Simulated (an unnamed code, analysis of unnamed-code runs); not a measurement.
**Vibrations at N_i in AlN (P6_3mc)**

Which modes are local to N_i in AlN (P6_3mc), and how do they shift with mass?

Main program and level: unnamed code; plane-wave PAW DFT, PBE; finite-displacement force constants among the atoms nearest to a defect, the others at rest; PAW set soft_1.

### Step 1. The structure

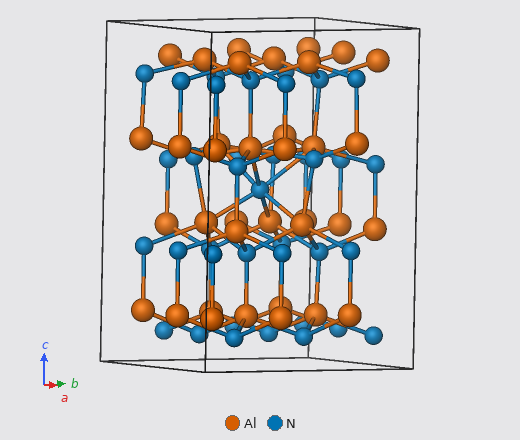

The starting structure, seen slightly off an axis (aluminium orange, nitrogen blue). Bonds to atoms that aren't drawn are left out.

The cell holds 73 atoms: 36 Al and 37 N. Its edges and angles: a = 9.389 Å, b = 9.389 Å, c = 10.035 Å, α = 90.0°, β = 90.0°, γ = 120.0°. It derives from AlN (space group P6_3mc). Nearest the centre at fractional (0.667, 0.667, 0.345): N73 at 0.16 Å, Al41 at 1.85 Å, Al65 at 1.85 Å, Al33 at 1.86 Å, Al66 at 2.17 Å, Al34 at 2.17 Å, Al58 at 2.17 Å, N43 at 2.36 Å. The cell carries charge −3.

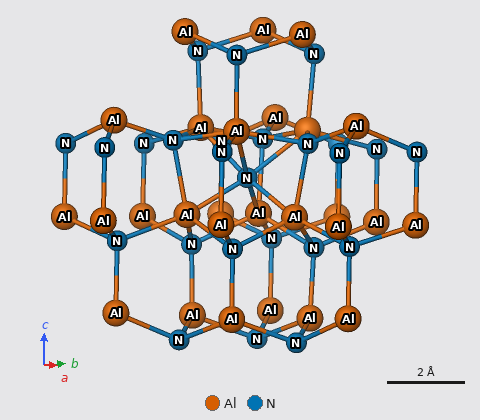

The atoms within 5 Å of the centre.

Structure file:

```xyz
73
Lattice="9.3893 0.0000 0.0000 -4.6946 8.1313 0.0000 0.0000 0.0000 10.0348" Properties=species:S:1:pos:R:3 pbc="T T T"
Al    1.5790    0.8929    2.5095
Al    0.0138    1.7967    4.9708
N     1.5772    0.8941    4.4321
N    -0.0011    1.8053    1.9041
Al    1.5618    0.9030    7.5834
Al   -0.0102    1.8105   10.0245
N     1.5588    0.9047    9.4845
N     0.0138    1.7967    6.9035
Al    0.0071    3.6136    2.4821
Al   -1.5631    4.5279    4.9708
N     0.0210    3.6217    4.3962
N    -1.5631    4.5106    1.9041
Al    0.0134    3.6172    7.4555
Al   -1.5631    4.5002   10.0245
N    -0.0145    3.6011    9.3749
N    -1.5631    4.5279    6.9035
Al   -1.5631    6.3353    2.5095
Al   -3.0187    7.2876    5.1009
N    -1.5630    6.3332    4.4321
N    -3.1529    7.2100    1.9336
Al   -1.5630    6.3153    7.5834
Al   -3.1546    7.2091   10.0719
N    -1.5630    6.3119    9.4845
N    -3.0811    7.2515    7.0168
Al    4.6841    0.8929    2.5095
Al    3.1315    1.6775    5.1009
N     4.6859    0.8941    4.4321
N     3.1316    1.8323    1.9335
Al    4.7014    0.9029    7.5834
Al    3.1316    1.8343   10.0718
N     4.7043    0.9046    9.4844
N     3.1316    1.7496    7.0167
Al    3.1316    3.7567    2.6384
Al    1.7064    4.5946    4.8803
N     3.1314    3.3386    4.5878
N     1.4953    4.4728    1.8008
Al    3.1316    3.6067    7.4446
Al    1.5607    4.5106    9.9787
N     3.1316    3.6072    9.3807
N     1.5724    4.5174    6.8887
Al    1.6936    6.2477    2.6384
Al   -0.1073    7.2875    5.1008
N     1.3313    6.4569    4.5878
N     0.0268    7.2100    1.9336
Al    1.5633    6.3230    7.4446
Al    0.0284    7.2091   10.0719
N     1.5638    6.3227    9.3808
N    -0.0449    7.2515    7.0167
Al    7.8262    0.8940    2.4820
Al    6.2493    1.7967    4.9708
N     7.8262    0.8779    4.3962
N     6.2643    1.8053    1.9041
Al    7.8262    0.8868    7.4555
Al    6.2733    1.8105   10.0245
N     7.8262    0.9190    9.3749
N     6.2494    1.7967    6.9035
Al    6.2560    3.6137    2.4820
Al    4.5566    4.5949    4.8802
N     6.2419    3.6218    4.3962
N     4.7678    4.4728    1.8007
Al    6.2497    3.6173    7.4555
Al    4.7025    4.5106    9.9786
N     6.2777    3.6012    9.3749
N     4.6907    4.5174    6.8886
Al    4.5697    6.2478    2.6385
Al    3.1316    7.0632    4.8802
N     4.9319    6.4572    4.5881
N     3.1316    7.3070    1.8008
Al    4.6998    6.3230    7.4445
Al    3.1316    7.2314    9.9787
N     4.6994    6.3227    9.3807
N     3.1315    7.2179    6.8887
N     3.1318    5.4174    3.6178
```

The cell's shortest repeat is 9.4 Å.

### Step 2. Vibrational modes, charge −3

Forces under small displacements give the force constants. A mode that lives on the defect needs only the atoms around it, at up to six displacements each.

The 7 atoms nearest to the defect's starting centre are displaced in turn, the others stay at rest.

The input, phon.qm3/input.yaml:

```yaml
crystal:
  lattice:
    - [9.38927087, 9.0e-08, 0.0]
    - [-4.69463551, 8.13134706, 0.0]
    - [0.0, 0.0, 10.03480661]
  atoms:
    - { symbol: Al, position: [0.22308102168, 0.10981471046, 0.25008404284] }
    - { symbol: Al, position: [0.11194933834, 0.22096064415, 0.49535749072] }
    - { symbol: "N", position: [0.22295368811, 0.10995467273, 0.44166779029] }
    - { symbol: "N", position: [0.11088697794, 0.22201593522, 0.18974971877] }
    - { symbol: Al, position: [0.22185987166, 0.11104578296, 0.75570983952] }
    - { symbol: Al, position: [0.11024748758, 0.22265789431, 0.99897368511] }
    - { symbol: "N", position: [0.2216479283, 0.1112559177, 0.9451571021] }
    - { symbol: "N", position: [0.11194794626, 0.22095677462, 0.68795562564] }
    - { symbol: Al, position: [0.22296079189, 0.44440511954, 0.24734635693] }
    - { symbol: Al, position: [0.11194121853, 0.55684654092, 0.49535688861] }
    - { symbol: "N", position: [0.22494266428, 0.44540209906, 0.43809765492] }
    - { symbol: "N", position: [0.1108865931, 0.55472151951, 0.18975114047] }
    - { symbol: Al, position: [0.22384946824, 0.44485122099, 0.74296765945] }
    - { symbol: Al, position: [0.110247526, 0.55344274447, 0.99897467096] }
    - { symbol: "N", position: [0.21989102993, 0.44287228992, 0.93424264201] }
    - { symbol: "N", position: [0.11194679331, 0.55684365958, 0.68795297938] }
    - { symbol: Al, position: [0.22308511982, 0.77911498903, 0.25008394066] }
    - { symbol: Al, position: [0.1266126286, 0.89623388873, 0.50832301008] }
    - { symbol: "N", position: [0.22295782841, 0.77885865823, 0.44166979189] }
    - { symbol: "N", position: [0.10754864101, 0.88669633727, 0.19268999111] }
    - { symbol: Al, position: [0.22186276853, 0.77666603132, 0.75570818044] }
    - { symbol: Al, position: [0.10731536735, 0.88658232032, 1.0036916032] }
    - { symbol: "N", position: [0.22165152424, 0.77624533359, 0.94515655155] }
    - { symbol: "N", position: [0.11774713468, 0.89179864481, 0.69924470304] }
    - { symbol: Al, position: [0.55378779314, 0.10981205939, 0.25008241533] }
    - { symbol: Al, position: [0.43667442044, 0.20630215202, 0.50831746615] }
    - { symbol: "N", position: [0.55405022169, 0.10995226451, 0.44166888723] }
    - { symbol: "N", position: [0.44619538805, 0.2253351737, 0.19268180507] }
    - { symbol: Al, position: [0.556240894, 0.1110429639, 0.75570467744] }
    - { symbol: Al, position: [0.44632000735, 0.22558684567, 1.00368437531] }
    - { symbol: "N", position: [0.55666053063, 0.11125410131, 0.9451532442] }
    - { symbol: "N", position: [0.44110853935, 0.21516244202, 0.69923889193] }
    - { symbol: Al, position: [0.56452403109, 0.46199902957, 0.26292131434] }
    - { symbol: Al, position: [0.46426028165, 0.56505219108, 0.48634058432] }
    - { symbol: "N", position: [0.53880519714, 0.41058578816, 0.45719268058] }
    - { symbol: "N", position: [0.43428595978, 0.55006346889, 0.1794602998] }
    - { symbol: Al, position: [0.55530182608, 0.44355109123, 0.74187541674] }
    - { symbol: Al, position: [0.44357880274, 0.55471388668, 0.99441107766] }
    - { symbol: "N", position: [0.55533348353, 0.44361568557, 0.93481982678] }
    - { symbol: "N", position: [0.44524405307, 0.55554868369, 0.68647825263] }
    - { symbol: Al, position: [0.56455554306, 0.76835281463, 0.2629285923] }
    - { symbol: Al, position: [0.43668652933, 0.89622249757, 0.50831069784] }
    - { symbol: "N", position: [0.53882987993, 0.79407620143, 0.4571929438] }
    - { symbol: "N", position: [0.44620351745, 0.8866964725, 0.19269100814] }
    - { symbol: Al, position: [0.55530393326, 0.77760361384, 0.74188140514] }
    - { symbol: Al, position: [0.44632135527, 0.88658361938, 1.00369533062] }
    - { symbol: "N", position: [0.55533370756, 0.77756942558, 0.93482580813] }
    - { symbol: "N", position: [0.44111243797, 0.89179428651, 0.69923409856] }
    - { symbol: Al, position: [0.88849757588, 0.10994517992, 0.24734262862] }
    - { symbol: Al, position: [0.77606329272, 0.2209652942, 0.4953552288] }
    - { symbol: "N", position: [0.88750654432, 0.10796621771, 0.43809365358] }
    - { symbol: "N", position: [0.77818268395, 0.22201812487, 0.18974771861] }
    - { symbol: Al, position: [0.88805247285, 0.10905382497, 0.7429654429] }
    - { symbol: Al, position: [0.77946365917, 0.22265926459, 0.99897066375] }
    - { symbol: "N", position: [0.89003395757, 0.11301540366, 0.9342400779] }
    - { symbol: "N", position: [0.77606407021, 0.22095965247, 0.68795217934] }
    - { symbol: Al, position: [0.88849410156, 0.44441013585, 0.2473421181] }
    - { symbol: Al, position: [0.76783478743, 0.56507928344, 0.48632610291] }
    - { symbol: "N", position: [0.88749794439, 0.44541161056, 0.43809254889] }
    - { symbol: "N", position: [0.7828289861, 0.55006439491, 0.17944944068] }
    - { symbol: Al, position: [0.888052666, 0.44485594075, 0.74296158453] }
    - { symbol: Al, position: [0.77819162234, 0.55471718536, 0.99440315836] }
    - { symbol: "N", position: [0.89003601619, 0.44287276473, 0.93423700394] }
    - { symbol: "N", position: [0.77735160901, 0.55554961113, 0.68647038448] }
    - { symbol: Al, position: [0.87086989942, 0.7683623858, 0.26293207732] }
    - { symbol: Al, position: [0.76785297014, 0.86864230294, 0.48633193299] }
    - { symbol: "N", position: [0.92232409966, 0.79410684276, 0.45721790213] }
    - { symbol: "N", position: [0.78283825727, 0.89862327335, 0.17945250733] }
    - { symbol: Al, position: [0.88935596648, 0.7776035247, 0.7418671052] }
    - { symbol: Al, position: [0.77819204, 0.88932697506, 0.99440571157] }
    - { symbol: "N", position: [0.88929127342, 0.7775717008, 0.93481854476] }
    - { symbol: "N", position: [0.77735489241, 0.88766143835, 0.6864774947] }
    - { symbol: "N", position: [0.66666665943, 0.66623232043, 0.36052906746] }
  host:
    repeats: [3, 3, 2]
    atoms:
      - { symbol: Al, position: [0.66666667, 0.33333333, 0.49923537] }
      - { symbol: Al, position: [0.33333333, 0.66666667, 0.99923537] }
      - { symbol: "N", position: [0.66666667, 0.33333333, 0.88076463] }
      - { symbol: "N", position: [0.33333333, 0.66666667, 0.38076463] }
total_charge: -3
basis:
  ecutwfc: 420
  xc_grid: 2
hamiltonian:
  xc: pbe
  pseudopotentials: { kind: paw, paw: { folder: soft_1 } }
kpoints:
  mp_grid: { grid: [1, 1, 1] }
scf:
  occupations: { method: fermi_dirac, width: 0.01 }
  max_iter: 80
output: {}
checkpoint:
  read: "../qm3.relax_smeared.run"
  write: "../phon.qm3.run"
  compress: false
  write_wavefunctions: false
  write_every: 100000
phonons:
  supercell: [1, 1, 1]
  displaced_sites: [32, 33, 40, 57, 64, 65, 72]
```

On the command line:

```bash
> dft run input.yaml --threads 4 --pin off --max-ram 7536MiB --backend cpu --events-out ev --progress --plain --runs-dir out
```

Numbers of over 12 decimals in the logs are rounded to 6 here.

The program printed:

```text
[... repeated set-up lines and file paths are left out, and long positions are rounded to six places ...]
Engine: dft, aarch64-unknown-linux-gnu
Pseudopotentials: kind: paw
Pseudopotential: Al, paw, valence charge 3, recommended cutoff 420 eV (normal), soft_1/Al.paw
Pseudopotential: N, paw, valence charge 5, recommended cutoff 420 eV (normal), soft_1/N.paw
Functional definition: PBE
  parameter kappa = 0.804
  parameter beta = 0.066725
  exchange = pbe_x(kappa = kappa, mu = beta*pi^2/3)
  correlation = pbe_c(beta = beta)
Crystal: 73 atoms, lattice volume = 766.132 Å³
Basis set: ecut = 420 eV, 14913 PW (Γ), exchange–correlation on 128×128×144 points (8 copies of the dense FFT grid, shifted against one another)
Bands: 221, of which v1, the nominal top of the filled ones, is band 148 counted from 1 (147 counted from 0)
Symmetry: 1 space group operations
k-points: 1
Non-local potential: Al, projectors of the file, l = 0: 2, l = 1: 2, l = 2: 1
Non-local potential: N, projectors of the file, l = 0: 2, l = 1: 2, l = 2: 1
PAW form: soft (Blöchl's): semilocal exchange-correlation on the pseudo side does not see the compensation charge
PAW one-centre angular grid: Al, 110 points (default); XC on 64 Gauss nodes
PAW one-centre angular grid: N, 110 points (default); XC on 64 Gauss nodes
Initial density: read from a saved state, or passed on in memory by an earlier SCF of this step, an earlier step, the calling program or the single point that the run made first
Initial wavefunctions: those read from a saved state, or passed on in memory by an earlier step or the calling program
Functional: x = pbe(κ = 0.804, μ = 0.219515), c = pbe(β = 0.066725)
iter 1 solved again at ethr=1.67e-11 eV; its pass at ethr=3.10e-3 eV (dr2=4.94e-8 eV) is discarded
SCF iter   1: F=—  HF=-33620.014897 eV  |F-HF|=—  |Δ(HF+E_count)|=         —  Δρ=2.43e-6  dr2=4.94e-8  ethr=1.67e-11  ⟨swp⟩=1.0  Hψ=617  notcnv=0
preconditioner: auto → Resta (q_TF=auto, 2.328 Å⁻¹)  ε∞=4.2  [insulator: Δε(μ)=2.263 eV  Ē_g=12.928 eV  σ=0.010 eV  W_gap=1.00  n_scr=162 (ndim 8)  ℏωp=23.1 eV  f_vac=0.000  D(μ)=0.00/eV (n_scr^D=0)  ε∞_Penn≈4.2]
SCF iter   2: F=—  HF=-33620.014897 eV  |F-HF|=—  |Δ(HF+E_count)|=   9.20e-9  Δρ=6.61e-7  dr2=3.81e-9  ethr=1.67e-11  ⟨swp⟩=2.0  Hψ=368  notcnv=0
SCF iter   3: F=—  HF=-33620.014897 eV  |F-HF|=—  |Δ(HF+E_count)|=  1.75e-10  Δρ=3.76e-7  dr2=1.37e-9  ethr=1.29e-12  ⟨swp⟩=2.0  Hψ=333  notcnv=0
SCF iter   4: F=—  HF=-33620.014897 eV  |F-HF|=—  |Δ(HF+E_count)|=  5.02e-10  Δρ=1.83e-7  dr2=2.91e-10  ethr=1.00e-12  ⟨swp⟩=3.0  Hψ=367  notcnv=0
SCF iter   5: F=-33620.014897 eV  HF=-33620.014897 eV  |F-HF|=7.28e-12  |Δ(HF+E_count)|=  1.46e-11  Δρ=2.70e-8  dr2=5.33e-12  ethr=1.00e-12  ⟨swp⟩=4.0  Hψ=524  notcnv=0
SCF 1 converged in 5 iterations: F = -33620.014897 eV  dr2 = 5.33e-12
[...]
SCF 2 converged in 9 iterations: F = -33620.014842 eV  dr2 = 7.17e-13
[...]
SCF 3 converged in 10 iterations: F = -33620.014847 eV  dr2 = 2.28e-14
[...]
SCF 4 converged in 9 iterations: F = -33620.014833 eV  dr2 = 6.93e-13
[...]
SCF 5 converged in 10 iterations: F = -33620.014835 eV  dr2 = 1.64e-14
[...]
SCF 6 converged in 9 iterations: F = -33620.014849 eV  dr2 = 8.54e-13
[...]
SCF 7 converged in 10 iterations: F = -33620.014855 eV  dr2 = 1.49e-14
[...]
SCF 8 converged in 8 iterations: F = -33620.014843 eV  dr2 = 3.19e-12
[...]
SCF 9 converged in 10 iterations: F = -33620.014841 eV  dr2 = 1.45e-14
[...]
SCF 10 converged in 9 iterations: F = -33620.014848 eV  dr2 = 6.57e-13
[...]
SCF 11 converged in 10 iterations: F = -33620.014843 eV  dr2 = 1.68e-14
[...]
SCF 12 converged in 9 iterations: F = -33620.014849 eV  dr2 = 6.96e-13
[...]
SCF 13 converged in 10 iterations: F = -33620.014841 eV  dr2 = 1.30e-14
[...]
SCF 14 converged in 9 iterations: F = -33620.014841 eV  dr2 = 6.37e-13
[...]
SCF 39 converged in 10 iterations: F = -33620.014840 eV  dr2 = 2.50e-14
[...]
SCF 40 converged in 9 iterations: F = -33620.014844 eV  dr2 = 6.45e-13
[...]
SCF 41 converged in 10 iterations: F = -33620.014842 eV  dr2 = 2.30e-14
[...]
SCF 42 converged in 9 iterations: F = -33620.014845 eV  dr2 = 7.17e-13
[...]
SCF 43 converged in 10 iterations: F = -33620.014844 eV  dr2 = 1.56e-14
SCF converged after 5 iterations
Free energy (F): -33620.014897 eV
Harris-Foulkes:  -33620.014897 eV  (|F-HF|=7.28e-12)
Internal energy: -33620.014897 eV  (E = F + TS)
E sigma→0 (E₀):  -33620.014897 eV
Fermi energy:    9.868761 eV
--- Per-component energies (eV) ---
  E_band       = 584.538478
  E_kinetic    = 5820.784016
  E_local      = -7898.416917  (includes V_loc(G=0)·N_el)
  E_nonlocal   = 1638.897052
  E_hartree    = 2938.245008
  E_xc         = -3653.264092
  E_vxc        = -3963.611433  (∫ρ·V_xc dr)
  E_paw        = -21653.033631  (= ΣΔE_a)
  E_vpaw       = -889.636891  (= ΣTr[D̂ρ^β])
  E_aug_tail   = 0.032693  (compensation charges beyond the density's cutoff)
  E_ewald      = -10813.259028
  E_smearing   = -0.000000  (= −TS)
  E_closure    = 0.000000  (closes the sum)
  E_deformation_potential = -50.990665  (in the stress; not in F)
  Σ components = -33620.014897   (vs F -33620.014897, Δ=0.00e0)
--- Forces (eV/Å), atoms counted from 1 ---
  atom   1  Al    -0.00004505    -0.00016714     0.00130107
  atom   2  Al     0.00001594    -0.00038827    -0.00073361
  [... 30 atoms left out ...]
  atom  33  Al     0.00042435     0.00102983     0.00162919
  atom  34  Al    -0.00087866    -0.00034193    -0.00105309
  atom  35  N      0.00022787     0.00065987     0.00038617
  [... 5 atoms left out ...]
  atom  41  Al    -0.00158470     0.00032546     0.00096180
  [... 1 atom left out ...]
  atom  43  N      0.00175532    -0.00101846    -0.00100322
  [... 14 atoms left out ...]
  atom  58  Al     0.00162605    -0.00186209    -0.00031856
  [... 6 atoms left out ...]
  atom  65  Al     0.00192040     0.00051880     0.00035996
  atom  66  Al    -0.00061811     0.00161027     0.00066419
  atom  67  N     -0.00201010    -0.00184649    -0.00180282
  [... 5 atoms left out ...]
  atom  73  N     -0.00120666     0.00204118    -0.00158197
  max |Σ_I F_I| component: 8.44e-6 eV/Å
--- Band table (eV) ---
  k-point 0: bands = ["-8.1182", "-7.3228", "-7.2054", "-6.9576", [... 213 left out ...] "17.7368", "17.7369", "17.8852", "17.9604"]
--- Phonons: 42 displaced members + reference (amplitude 0.0025 Å, Σ member SCF iterations 388) ---
  symmetry images taken by strict's conditions (phonons.symmetry_images: auto; settled by no image being taken that strict refuses)
  force constants formed among 7 of 73 sites (Al 32, Al 33, Al 40, Al 57, Al 64, Al 65, N 72); the other 66 at rest. The modes move the named sites alone.
  the frequencies, the zero-point energy and the sums are of the block with the acoustic sum rule laid on its rows. Row sums over every site: 4.6e-4 eV/Å² at the most
  transpose residual: 1.1e-4 eV/Å²
  largest component of a force at the reference: 2.0e-3 eV/Å on a named site, 2.5e-3 eV/Å on a site at rest
  frequencies among the named sites at Γ of the cell (cm⁻¹): 326.60 326.66 332.97 335.85 335.89 346.96 346.96 369.23 378.35 378.37 422.39 423.41 440.39 459.35 459.39 507.64 507.68 514.77 620.17 705.65 705.78
  unstable modes among the named sites: 0
  frequencies as built, with no sum rule (cm⁻¹): 326.61 326.67 332.97 335.85 335.89 346.96 346.96 369.23 378.35 378.38 422.39 423.41 440.39 459.35 459.39 507.64 507.68 514.77 620.17 705.65 705.78
  zero-point energy: 0.573084 eV/cell   skipped modes (ω ≤ 0): 0
  not written: the harmonic force-constant file, the file of eigenvectors (these modes' are written with the force constants), the density of states and the dispersion, which are of every site
```

Run time: 3.1 min. Hardware: 4 threads of Arm Neoverse V1, shared host; peak memory 0.87 GiB.

Frequencies (cm⁻¹): 327, 327, 333, 336, 336, 347, 347, 369, 378, 378, 422, 423, 440, 459, 459, 508, 508, 515, 620, 706, 706.

The highest modes, neighbours within 0.3 cm⁻¹ together, with the atoms that hold the largest share of the mass-weighted motion:

```
mode (cm⁻¹)  modes   mostly on  share
        706      2         N73   0.91
        620      1         N73   0.75
        515      1  6 Al atoms   0.86
        508      2  6 Al atoms   0.98
        459      2  6 Al atoms   1.00
        440      1  6 Al atoms   1.00
        423      1  3 Al atoms   0.91
        422      1  6 Al atoms   0.98
```

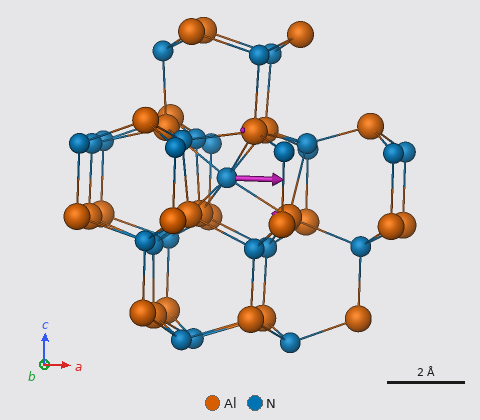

Displacements in the mode at 706 cm⁻¹; arrows are exaggerated.

The same force constants with one atom's mass changed (harmonic; one of equivalent atoms and modes; a selection: the three modes with most weight on each atom were tried, and rows pass where the shift fits the atom's share).

```
atom  mass (u)  new mass (u)  mode (cm⁻¹)  with the new mass (cm⁻¹)  old over new
 N73    14.007        15.000          706                       684         1.031
 N73    14.007        15.000          620                       605         1.025
```

### Step 3. Summary of results

| Item | Value |
| --- | --- |
| atoms displaced | 7 |
| highest modes | 706 (2 modes), 620, 515, 508 (2 modes) cm⁻¹ |
| highest mode lies on | N73, share 0.91 |

The highest mode among the displaced atoms lies at 706 cm⁻¹, with a share of 0.91 on N73. No mode lies more than 3 % above the host's highest zone-centre mode (882 cm⁻¹, from a linear-response run of the host's unit cell, which may be at another functional or a lower cutoff, so it is good to some per cent); those near or below it would mix with host modes that the held atoms shut out, so they aren't local modes for certain. In the relaxed cell the nearest neighbours of N73 are Al65 at 1.93 Å, Al41 at 1.93 Å and Al33 at 1.93 Å. Limits: harmonic modes at zero temperature, the far atoms held, one cell of 73 atoms sampled at the zone centre, and PBE's own bond lengths, which move frequencies by a few per cent.

[Logs are printed without paths, hosts, clocks, repeated set-up lines and the standing remarks that a program may print on its own settings, such as how far it seeks lower states.]

[Hosts, paths, dates, database ids (printed as entryN), source tags and the programs' standing remarks are cut or masked in the printed files.]

[For some hosts the program warned that the k-mesh of the response run may be too coarse for force constants and the static dielectric constant; such warnings are not shown here.]
